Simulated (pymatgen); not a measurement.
# Reading strain from powder lines: MnCO₃

Rhodochrosite (MnCO₃) (space group R3̄c, No. 167), with a = 4.773 Å and c = 15.642 Å. Kinematic patterns for Cu Kα₁ radiation (1.5406 Å), computed for this cell and for copies with all axes scaled by −1.0 % and +0.5 %.

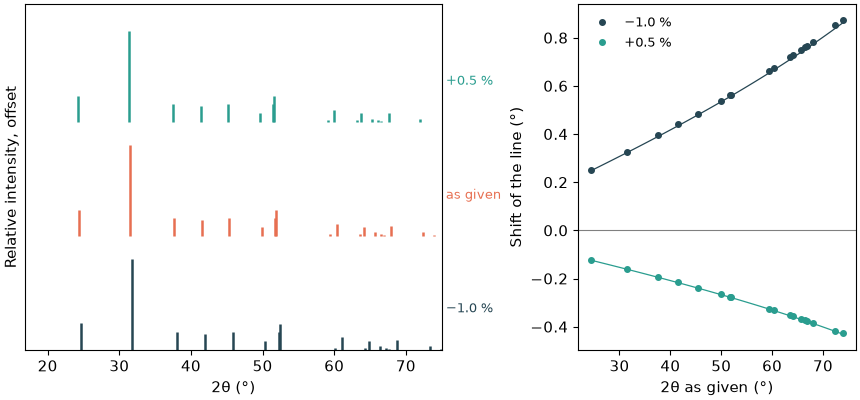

When every axis shrinks by 1.0 %, (012) at 24.34° moves by 0.25° and (217) at 73.97° by 0.87°. Differentiating Bragg's law gives Δ(2θ) = −2 tan θ · Δd/d (the curves on the right), so the same strain shifts lines at high angles most. That's why lattice constants are best taken from them.

Run times and hardware (pymatgen, X-ray powder pattern, MnCO3): 3 runs, 1.3 to 2.9 s each, on 1 thread of Intel Xeon 6975P-C (Granite Rapids), shared host.
